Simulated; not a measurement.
# AlN: density of states by element and shell

AlN, hexagonal, space group P6₃mc (No. 186); a = 3.089 Å and c = 4.943 Å. Calculated with the LDA functional (a plane-wave cutoff of 420 eV and 12 × 12 × 6 k-points); the density of states was taken on 18 × 18 × 10 k-points. Zero is the top of the valence band.

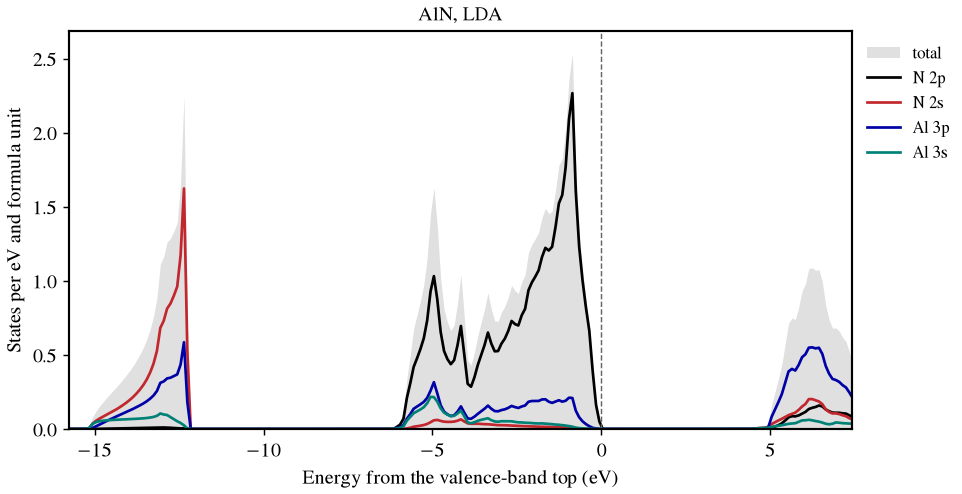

At the top of the valence band, within 1 eV of its edge, the states are almost purely N 2p (91 %). The gap is 4.4 eV wide. Two groups of filled states stand apart in the plot, 6.2 eV from each other: 6 electrons per formula unit between −6.1 and 0.0 eV (N 2p leads) and 2 electrons per formula unit between −15.2 and −12.3 eV (N 2s leads).

LDA as a rule gives too small a gap.

Cost of the run (SCF and DOS, LDA, AlN, 4 atoms, k-mesh 12×12×6, cutoff 420 eV, dense mesh 18×18×10): 3.7 s of wall time on 4 threads of Arm Neoverse V2, shared host.
